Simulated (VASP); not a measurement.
# A VASP study of PbS (Galena) (r2SCAN + rVV10): structure first, properties next, part 2 of 5

Aim: relax PbS (Galena) with r2SCAN + rVV10, compute its properties on that cell and hold them against experiment. The start is a cell from a database of measured crystal structures.

VASP 6.6.1; r2SCAN with rVV10; plane waves and PAW (Pb_d, S).

So far, gap on the k-mesh (eV): step 2 (full relaxation (r2SCAN + rVV10)) 1.12.

The database entry behind the starting cell differs from later determinations by our own check (about 0.1 % short), so it need not match the best structure at ambient conditions.

**3. Single point with fields (r2SCAN + rVV10)**

The relaxed cell gets a fresh self-consistent run, on a basis set for its own volume, to fix the density and to check the remaining stress.

INCAR reads:

```
SYSTEM = PbS
PREC = Accurate
ENCUT = 400
EDIFF = 1E-06
NELM = 100
ISMEAR = 0
SIGMA = 0.05
LREAL = .FALSE.
ALGO = Normal
METAGGA = R2SCAN
LUSE_VDW = .TRUE.
IVDW_NL = 2
BPARAM = 11.95
CPARAM = 0.0093
LASPH = .TRUE.
NBANDS = 16
LORBIT = 11
LWAVE = .FALSE.
LCHARG = .TRUE.
ISIF = 2
LELF = .TRUE.
LVHAR = .TRUE.
```

POSCAR reads:

```
PbS
1.0
    0.0000000000      2.9719369847      2.9719369847
    2.9719369847      0.0000000000      2.9719369847
    2.9719369847      2.9719369847      0.0000000000
Pb S
1 1
Direct
    0.0000000000      0.0000000000      0.0000000000
    0.5000000000      0.5000000000      0.5000000000
```

KPOINTS reads:

```
Automatic mesh
0
Gamma
7 7 7
0 0 0
```

PAW data sets: Pb_d and S (PBE family, release 64).

Command:

```console
> mpirun -np 2 vasp_std
```

Log:

```text
[banner, memory and clock lines left out]
running    2 mpi-ranks, on    1 nodes
 distrk:  each k-point on    2 cores,    1 groups
 distr:  one band on    1 cores,    2 groups

 POSCAR found type information on POSCAR PbS
 POSCAR found :  2 types and       2 ions
 [... a notice as in an earlier step ...]

 [... a notice as in an earlier step ...]

 LDA part: xc-table for (None), standard interpolation
 POSCAR, INCAR and KPOINTS ok, starting setup
 FFT: planning ... GRIDC
 FFT: planning ... GRID_SOFT
 FFT: planning ... GRID
 WAVECAR not read
 entering main loop
       N       E                     dE             d eps       ncg     rms          rms(c)
Total rVV10 correction in eV:      0.4760267    21.8498792
DAV:   1     0.869691051550E+02    0.86969E+02   -0.86788E+03   648   0.110E+03
DAV:   2    -0.591777137821E+02   -0.14615E+03   -0.14103E+03   688   0.308E+02
DAV:   3    -0.699622660940E+02   -0.10785E+02   -0.10747E+02   880   0.894E+01
DAV:   4    -0.701809794278E+02   -0.21871E+00   -0.21867E+00   752   0.150E+01
DAV:   5    -0.701904537234E+02   -0.94743E-02   -0.94741E-02  1024   0.274E+00    0.464E+00
Total rVV10 correction in eV:      0.4866507    21.8498784
DAV:   6    -0.651007742071E+02    0.50897E+01   -0.22628E+00   776   0.266E+01    0.372E+00
Total rVV10 correction in eV:      0.4950450    21.8498783
DAV:   7    -0.650920993663E+02    0.86748E-02   -0.28221E-01   808   0.448E+00    0.236E+00
Total rVV10 correction in eV:      0.4983692    21.8498784
DAV:   8    -0.651040786136E+02   -0.11979E-01   -0.17788E-02   840   0.185E+00    0.865E-01
Total rVV10 correction in eV:      0.5018184    21.8498784
DAV:   9    -0.651072335594E+02   -0.31549E-02   -0.60283E-03   736   0.876E-01    0.217E-01
Total rVV10 correction in eV:      0.5013818    21.8498784
DAV:  10    -0.651072111827E+02    0.22377E-04   -0.82961E-04   880   0.485E-01    0.855E-02
Total rVV10 correction in eV:      0.5018944    21.8498784
DAV:  11    -0.651073464837E+02   -0.13530E-03   -0.23875E-04   792   0.121E-01    0.451E-02
Total rVV10 correction in eV:      0.5020756    21.8498784
DAV:  12    -0.651073218207E+02    0.24663E-04   -0.11202E-04   816   0.171E-01    0.184E-02
Total rVV10 correction in eV:      0.5021011    21.8498784
DAV:  13    -0.651073234023E+02   -0.15816E-05   -0.47362E-06   872   0.177E-02    0.486E-03
Total rVV10 correction in eV:      0.5020735    21.8498784
DAV:  14    -0.651073223117E+02    0.10906E-05   -0.29374E-06   656   0.262E-02    0.122E-03
Total rVV10 correction in eV:      0.5020733    21.8498784
DAV:  15    -0.651073222943E+02    0.17355E-07   -0.75233E-08   488   0.300E-03
Total rVV10 correction in eV:      0.5020744    21.8498784
Total rVV10 correction in eV:      0.5020742    21.8498784
   1 F= -.65107322E+02 E0= -.65107322E+02  d E =-.329981E-15
```

The job ended after 64 s (2 MPI ranks of AMD EPYC 7R43, shared host; peak memory 0.33 GiB).

From OUTCAR (step 3):

```text
  LATTYP: Found a face centered cubic cell.
 ALAT       =     5.9438739694

The static configuration has the point symmetry O_h .

 Found     20 irreducible k-points:

   ENCUT  =  400.0 eV  29.40 Ry    5.42 a.u.   6.85  6.85  6.85*2*pi/ulx,y,z

   NELECT =      20.0000    total number of electrons

 E-fermi :   5.6478

 k-point     1 :       0.0000    0.0000    0.0000
  band No.  band energies     occupation
    ...
      6      -8.5611      2.00000
      7      -0.5061      2.00000
      8       3.3010      2.00000
      9       3.3010      2.00000
     10       3.3010      2.00000
     11      11.1364      0.00000
     12      11.1364      0.00000
     13      11.1364      0.00000
     14      12.7149      0.00000
     15      12.7149      0.00000
    ...

 k-point     2 :       0.1429    0.0000    0.0000
  band No.  band energies     occupation
    ...
      6      -8.3860      2.00000
      7      -1.1335      2.00000
      8       3.3574      2.00000
      9       3.3574      2.00000
     10       3.7824      2.00000
     11       9.6239      0.00000
     12      10.1464      0.00000
     13      10.1464      0.00000
     14      12.6180      0.00000
     15      13.1955      0.00000
    ...

  Total        0.0027959      0.0027959      0.0027959     -0.0000000      0.0000000      0.0000000
  in kB        0.0853262      0.0853262      0.0853262     -0.0000000      0.0000000      0.0000000
  external PRESSURE =       0.0853262 kB  Pullay stress =       0.0000000 kB

  energy-cutoff  :      400.00
  volume of cell :       52.50
      direct lattice vectors                 reciprocal lattice vectors
     0.000000000  2.971936985  2.971936985    -0.168240445  0.168240445  0.168240445
     2.971936985  0.000000000  2.971936985     0.168240445 -0.168240445  0.168240445
     2.971936985  2.971936985  0.000000000     0.168240445  0.168240445 -0.168240445

 POSITION                                       TOTAL-FORCE (eV/Angst)
 -----------------------------------------------------------------------------------
      0.00000      0.00000      0.00000         0.000000     -0.000000     -0.000000
      2.97194      2.97194      2.97194        -0.000000      0.000000      0.000000
 -----------------------------------------------------------------------------------
    total drift:                                0.000000      0.000000      0.000000

  FREE ENERGIE OF THE ION-ELECTRON SYSTEM (eV)
  ---------------------------------------------------
  free  energy   TOTEN  =       -65.1073222943 eV

  energy  without entropy=      -65.1073222943  energy(sigma->0) =      -65.10732229

[... 6 parts as in an earlier step ...]

[... 5 further parts left out ...]
```

This step gave:

* SCF cycles: 15
* free energy (TOTEN): -65.1073 eV
* pressure: 0.008533 GPa

Valence electrons inside each PAW sphere by angular momentum. Sphere charges, by row:

| atom | s (e) | p (e) | d (e) | tot (e) |
| --- | --- | --- | --- | --- |
| Pb1 | 1.484 | 0.486 | 9.839 | 11.81 |
| S2 | 1.337 | 2.36 | 0 | 3.696 |

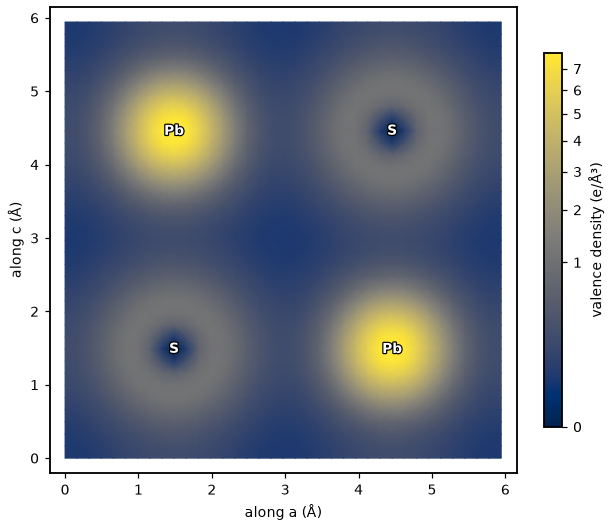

Valence density in the ac plane of the conventional cell at fractional y = 0.000, with atoms of Pb and S within 0.2 Å of it. It is the smooth field of the valence electrons, not physical close to the nuclei. The map starts off the cell's origin, so that atoms lie inside it. The colour scale is stretched toward low values.

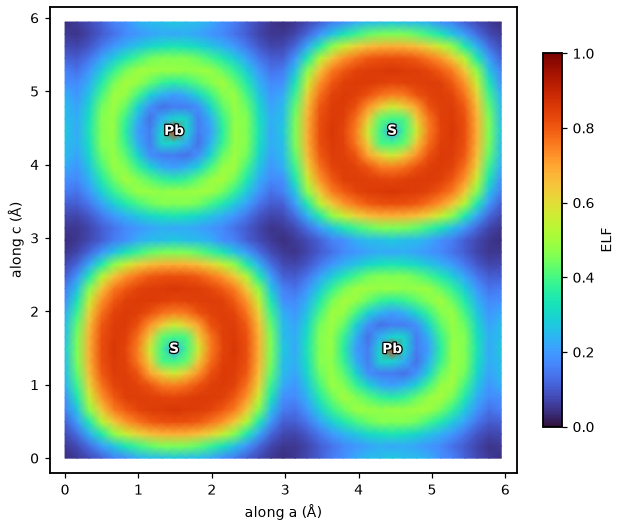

ELF in the ac plane of the conventional cell at fractional y = 0.000, with atoms of Pb and S within 0.2 Å of it. It is the smooth field of the valence electrons, not physical close to the nuclei. The map starts off the cell's origin, so that atoms lie inside it.

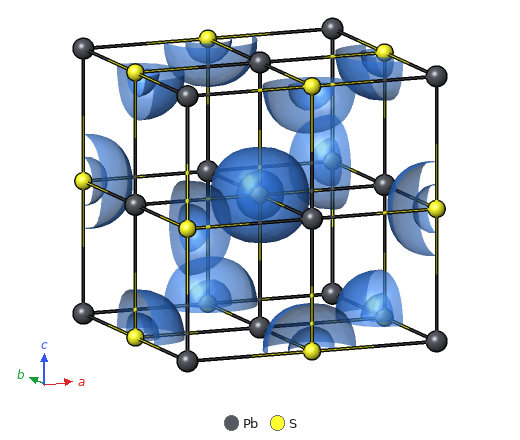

Surface of ELF = 0.78.

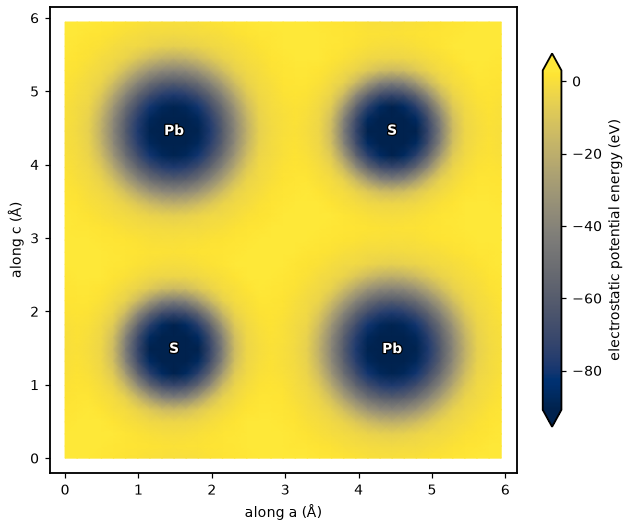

Electrostatic potential energy in the ac plane of the conventional cell at fractional y = 0.000, with atoms of Pb and S within 0.2 Å of it. With pseudopotentials it is smooth inside the atoms' cores, unlike the true potential. The map starts off the cell's origin, so that atoms lie inside it.

In this run the pressure is 0.01 GPa, small enough to go on.

**4. Bands along the symmetry lines (r2SCAN + rVV10)**

The mesh alone shows little of the dispersion and can miss band extrema, so KPOINTS_OPT adds a path through the symmetry points after the self-consistent cycle.

INCAR: that of step 3 with these lines changed.

```diff
@@ -15,8 +15,6 @@
 LASPH = .TRUE.
-NBANDS = 16
+NBANDS = 22
 LORBIT = 11
 LWAVE = .FALSE.
-LCHARG = .TRUE.
-ISIF = 2
-LELF = .TRUE.
-LVHAR = .TRUE.
+LCHARG = .FALSE.
+KPAR = 2
```

POSCAR is that of step 3.

KPOINTS is that of step 3.

KPOINTS_OPT reads:

```
Line mode
16
Line-mode
Reciprocal
  0.00000000   0.00000000   0.00000000 GAMMA
  0.50000000   0.00000000   0.50000000 X

  0.50000000   0.00000000   0.50000000 X
  0.50000000   0.25000000   0.75000000 W

  0.50000000   0.25000000   0.75000000 W
  0.37500000   0.37500000   0.75000000 K

  0.37500000   0.37500000   0.75000000 K
  0.00000000   0.00000000   0.00000000 GAMMA

  0.00000000   0.00000000   0.00000000 GAMMA
  0.50000000   0.50000000   0.50000000 L

  0.50000000   0.50000000   0.50000000 L
  0.62500000   0.25000000   0.62500000 U

  0.62500000   0.25000000   0.62500000 U
  0.50000000   0.25000000   0.75000000 W

  0.50000000   0.25000000   0.75000000 W
  0.50000000   0.50000000   0.50000000 L

  0.50000000   0.50000000   0.50000000 L
  0.37500000   0.37500000   0.75000000 K

  0.62500000   0.25000000   0.62500000 U
  0.50000000   0.00000000   0.50000000 X
```

Command:

```console
> mpirun -np 2 vasp_std
```

Log:

```text
[banner, memory and clock lines left out]
running    2 mpi-ranks, on    1 nodes
 distrk:  each k-point on    1 cores,    2 groups
 distr:  one band on    1 cores,    1 groups

 POSCAR found type information on POSCAR PbS
 POSCAR found :  2 types and       2 ions
 [... a notice as in an earlier step ...]

 [... a notice as in an earlier step ...]

 LDA part: xc-table for (None), standard interpolation
 POSCAR, INCAR and KPOINTS ok, starting setup
 FFT: planning ... GRIDC
 FFT: planning ... GRID_SOFT
 FFT: planning ... GRID
 WAVECAR not read
 entering main loop
       N       E                     dE             d eps       ncg     rms          rms(c)
Total rVV10 correction in eV:      0.4760267    21.8498791
Total rVV10 correction in eV:      0.4760267    21.8498791
DAV:   1     0.941484009166E+02    0.94148E+02   -0.80927E+03   918   0.804E+02
DAV:   2    -0.575226928154E+02   -0.15167E+03   -0.14218E+03   948   0.261E+02
DAV:   3    -0.698567933249E+02   -0.12334E+02   -0.12230E+02  1108   0.774E+01
DAV:   4    -0.701783520558E+02   -0.32156E+00   -0.32131E+00  1064   0.127E+01
DAV:   5    -0.701903183748E+02   -0.11966E-01   -0.11966E-01  1250   0.248E+00    0.464E+00
Total rVV10 correction in eV:      0.4866468    21.8498784
Total rVV10 correction in eV:      0.4866468    21.8498784
DAV:   6    -0.650986057728E+02    0.50917E+01   -0.17462E+00  1054   0.193E+01    0.349E+00
Total rVV10 correction in eV:      0.4950480    21.8498783
Total rVV10 correction in eV:      0.4950480    21.8498783
DAV:   7    -0.650931713221E+02    0.54345E-02   -0.27632E-01  1068   0.345E+00    0.241E+00
Total rVV10 correction in eV:      0.4980845    21.8498784
Total rVV10 correction in eV:      0.4980845    21.8498784
DAV:   8    -0.651038599214E+02   -0.10689E-01   -0.14789E-02  1054   0.127E+00    0.104E+00
Total rVV10 correction in eV:      0.5020252    21.8498784
Total rVV10 correction in eV:      0.5020252    21.8498784
DAV:   9    -0.651073243139E+02   -0.34644E-02   -0.64342E-03  1012   0.722E-01    0.256E-01
Total rVV10 correction in eV:      0.5014983    21.8498784
Total rVV10 correction in eV:      0.5014983    21.8498784
DAV:  10    -0.651071905945E+02    0.13372E-03   -0.46845E-04  1226   0.276E-01    0.536E-02
Total rVV10 correction in eV:      0.5019013    21.8498784
Total rVV10 correction in eV:      0.5019013    21.8498784
DAV:  11    -0.651073621780E+02   -0.17158E-03   -0.45536E-04  1094   0.171E-01    0.456E-02
Total rVV10 correction in eV:      0.5020331    21.8498784
Total rVV10 correction in eV:      0.5020331    21.8498784
DAV:  12    -0.651073224821E+02    0.39696E-04   -0.93788E-05  1150   0.114E-01    0.160E-02
Total rVV10 correction in eV:      0.5020651    21.8498784
Total rVV10 correction in eV:      0.5020651    21.8498784
DAV:  13    -0.651073225374E+02   -0.55339E-07   -0.69586E-06  1192   0.223E-02
Total rVV10 correction in eV:      0.5020802    21.8498784
Total rVV10 correction in eV:      0.5020802    21.8498784
Total rVV10 correction in eV:      0.5020745    21.8498784
Total rVV10 correction in eV:      0.5020745    21.8498784
   1 F= -.65107323E+02 E0= -.65107323E+02  d E =-.425369E-18
 Start KPOINTS_OPT (optional k-point list driver)
k-point batch [1-20\160]
       N       E                     dE             ncg
DAV:   1     0.106419671789E+04   -0.62373E+04      886
DAV:   2    -0.217395189791E+04   -0.32381E+04      952
DAV:   3    -0.242623481644E+04   -0.25228E+03     1064
DAV:   4    -0.243279974440E+04   -0.65649E+01     1090
DAV:   5    -0.243306099410E+04   -0.26125E+00     1216
DAV:   6    -0.243306868242E+04   -0.76883E-02     1180
DAV:   7    -0.243306884554E+04   -0.16312E-03     1218
DAV:   8    -0.243306884702E+04   -0.14804E-05      946
DAV:   9    -0.243306884715E+04   -0.12852E-06      742
[...]
k-point batch [141-160\160]
       N       E                     dE             ncg
DAV:   1     0.939440380036E+03   -0.11317E+05      894
DAV:   2    -0.225956687042E+04   -0.31990E+04      970
DAV:   3    -0.250323627082E+04   -0.24367E+03     1134
DAV:   4    -0.250972483439E+04   -0.64886E+01     1084
DAV:   5    -0.250998465377E+04   -0.25982E+00     1292
DAV:   6    -0.250998972671E+04   -0.50729E-02     1154
DAV:   7    -0.250998977853E+04   -0.51824E-04     1308
DAV:   8    -0.250998977916E+04   -0.62765E-06      956
```

Elapsed: 4 min, on 2 MPI ranks; peak memory 0.46 GiB.

Parts of OUTCAR (step 4):

```text
The static configuration has the point symmetry O_h .

 Found     20 irreducible k-points:

   k-points           NKPTS =     20   k-points in BZ     NKDIM =     20   number of bands    NBANDS=     22

   NELECT =      20.0000    total number of electrons

 E-fermi :   5.6773

 k-point     1 :       0.0000    0.0000    0.0000
  band No.  band energies     occupation
    ...
      6      -8.5613      2.00000
      7      -0.5062      2.00000
      8       3.3007      2.00000
      9       3.3007      2.00000
     10       3.3007      2.00000
     11      11.1363      0.00000
     12      11.1364      0.00000
     13      11.1364      0.00000
     14      12.7149      0.00000
     15      12.7149      0.00000
    ...

 k-point     2 :       0.1429    0.0000    0.0000
  band No.  band energies     occupation
    ...
      6      -8.3862      2.00000
      7      -1.1336      2.00000
      8       3.3571      2.00000
      9       3.3571      2.00000
     10       3.7822      2.00000
     11       9.6239      0.00000
     12      10.1463      0.00000
     13      10.1463      0.00000
     14      12.6180      0.00000
     15      13.1955      0.00000
    ...

  Total        0.0019860      0.0019860      0.0019860     -0.0000000      0.0000000     -0.0000000
  in kB        0.0606092      0.0606092      0.0606092     -0.0000000      0.0000000     -0.0000000
  external PRESSURE =       0.0606092 kB  Pullay stress =       0.0000000 kB

 POSITION                                       TOTAL-FORCE (eV/Angst)
 -----------------------------------------------------------------------------------
      0.00000      0.00000      0.00000        -0.000000      0.000000      0.000000
      2.97194      2.97194      2.97194         0.000000     -0.000000     -0.000000
 -----------------------------------------------------------------------------------
    total drift:                                0.000000      0.000000      0.000000

  FREE ENERGIE OF THE ION-ELECTRON SYSTEM (eV)
  ---------------------------------------------------
  free  energy   TOTEN  =       -65.1073225374 eV

  energy  without entropy=      -65.1073225374  energy(sigma->0) =      -65.10732254

 total charge
# of ion       s       p       d       tot
------------------------------------------
    1        1.484   0.486   9.839  11.809
    2        1.337   2.360   0.000   3.697
--------------------------------------------------
tot          2.820   2.846   9.839  15.505

[... 7 parts as in an earlier step ...]

[... 5 further parts left out ...]
```

Spin-orbit coupling is off here; with elements this heavy it splits and shifts levels by tenths of an eV or more.

Numbers from this step:

| Property | Result |
| --- | --- |
| SCF cycles | 13 |
| bands | 22 |
| Fermi energy | 5.677 eV |
| pressure | 0.006061 GPa |
| least gap on mesh and path | 0.5997 eV |
| least direct gap on mesh and path | 0.5997 eV |
| valence top at k | 0.5, 0.5, 0.5 |
| conduction bottom at k | 0.5, 0.5, 0.5 |
| least direct gap at k | 0.5, 0.5, 0.5 |

The electronic bands at the labelled points (eV, zero at the valence-band top; v1 is the highest filled band, c1 the lowest empty one):

| point | v4 | v3 | v2 | v1 | c1 | c2 | c3 | c4 |
| --- | --- | --- | --- | --- | --- | --- | --- | --- |
| Γ | -6.11 | -2.30 | -2.30 | -2.30 | 5.53 | 5.53 | 5.53 | 7.11 |
| X | -7.35 | -5.36 | -3.58 | -3.58 | 4.11 | 5.96 | 6.06 | 6.06 |
| W | -8.13 | -4.58 | -4.58 | -1.10 | 2.45 | 4.98 | 4.98 | 8.58 |
| K | -8.17 | -4.93 | -3.07 | -2.55 | 3.60 | 4.42 | 5.40 | 6.57 |
| Γ | -6.11 | -2.30 | -2.30 | -2.30 | 5.53 | 5.53 | 5.53 | 7.11 |
| L | -9.08 | -1.91 | -1.91 | 0.00 | 0.60 | 2.18 | 2.18 | 9.07 |
| U | -8.17 | -4.93 | -3.07 | -2.55 | 3.60 | 4.42 | 5.40 | 6.57 |
| W | -8.13 | -4.58 | -4.58 | -1.10 | 2.45 | 4.98 | 4.98 | 8.58 |
| L | -9.08 | -1.91 | -1.91 | 0.00 | 0.60 | 2.18 | 2.18 | 9.07 |
| K | -8.17 | -4.93 | -3.07 | -2.55 | 3.60 | 4.42 | 5.40 | 6.57 |
| jump to U | -8.17 | -4.93 | -3.07 | -2.55 | 3.60 | 4.42 | 5.40 | 6.57 |
| X | -7.35 | -5.36 | -3.58 | -3.58 | 4.11 | 5.96 | 6.06 | 6.06 |

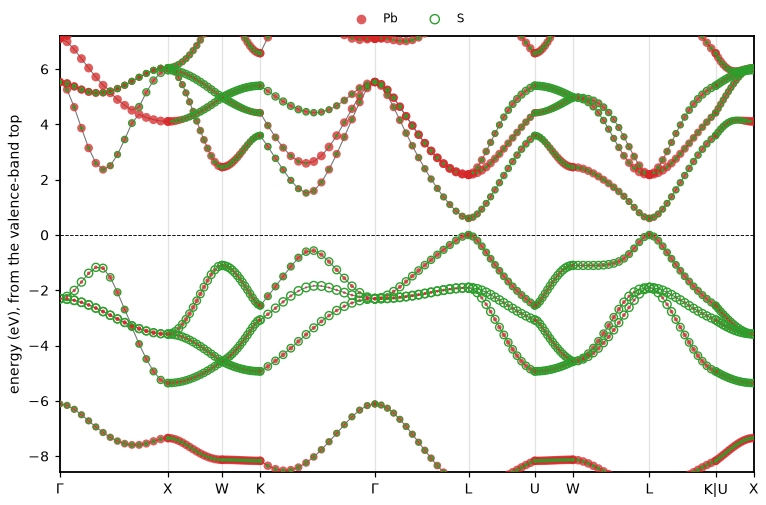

Electronic bands along the path; dots are coloured as in the legend, and their area grows with the weight.

The path lowers the gap by 0.52 eV against the mesh alone, so a band edge lies off the mesh.

(Part 2 of 5 ends here.)

[Lines on the potential files, build, host, timing and source positions are cut from VASP's logs without a mark.]

[Logs are printed without paths, hosts, clocks, repeated set-up lines and the standing remarks that a program may print on its own settings, such as how far it seeks lower states.]

[Hosts, paths, dates, database ids (printed as entryN), source tags and the programs' standing remarks are cut or masked in the printed files.]

[A measured line is paired with the nearest computed mode of its activity, which favours agreement.]

[In band tables of VASP the shares of atoms and orbitals are scaled to a sum of 1 inside the atoms' spheres.]
